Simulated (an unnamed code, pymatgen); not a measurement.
# The cell of VRu by five functionals, against the measured one

VRu in the cubic space group Pm3̄m, with a = 2.990 Å, as measured (Physical Review, Serie 3. B - Condensed Matter 4, 2825 (1971)). The cell and the atoms were relaxed at zero pressure with five functionals in the unnamed code.

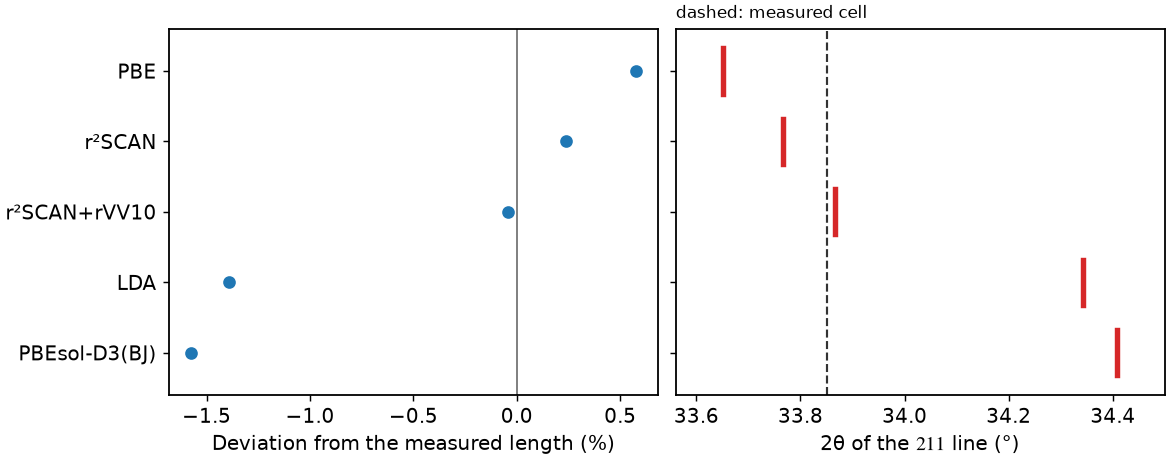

r²SCAN+rVV10 comes closest to the measured volume (−0.1 %); PBEsol-D3(BJ) gives the smallest cell (−4.6 %) and PBE the largest (+1.7 %). The dispersion correction in r²SCAN+rVV10 makes the cell's volume 0.8 % smaller than with r²SCAN alone. Only with r²SCAN+rVV10, r²SCAN and PBE does a magnetic moment remain. The spins were started parallel; another magnetic order, which wasn't tried, would change the cell. In a powder pattern that matters: with Mo Kα radiation (0.7107 Å) the (211) line stands at 33.85° for the measured cell and between 33.65° and 34.41° for the computed ones, a smaller cell giving the larger angle. The computed cells leave out thermal expansion and zero-point motion, which usually make a real cell slightly larger; the temperature of the measurement isn't recorded.

| functional | a (Å) | volume (%) |
| --- | --- | --- |
| measured | 2.990 |  |
| PBEsol-D3(BJ) | 2.943 | −4.6 |
| LDA | 2.948 | −4.1 |
| r²SCAN+rVV10 | 2.989 | −0.1 |
| r²SCAN | 2.997 | +0.7 |
| PBE | 3.007 | +1.7 |

What the underlying runs cost (VRu), all on 4 threads of Arm Neoverse N1, shared host:

| program | run | level | atoms | k-mesh | cutoff | wall time |
| --- | --- | --- | --- | --- | --- | --- |
| pymatgen | X-ray powder pattern | – | – | – | – | 2.6 s |
| unnamed code | cell relaxation | PBE, spin-polarised | 2 | 11×11×11 | 420 eV | 11 s |
| unnamed code | cell relaxation | LDA, spin-polarised | 2 | 11×11×11 | 420 eV | 15 s |
| unnamed code | cell relaxation | r2SCAN, spin-polarised | 2 | 11×11×11 | 500 eV | 26 s |
| unnamed code | cell relaxation | r2SCAN+rVV10, spin-polarised | 2 | 11×11×11 | 500 eV | 27 s |
| unnamed code | cell relaxation | PBEsol-D3(BJ), spin-polarised | 2 | 11×11×11 | 420 eV | 15 s |
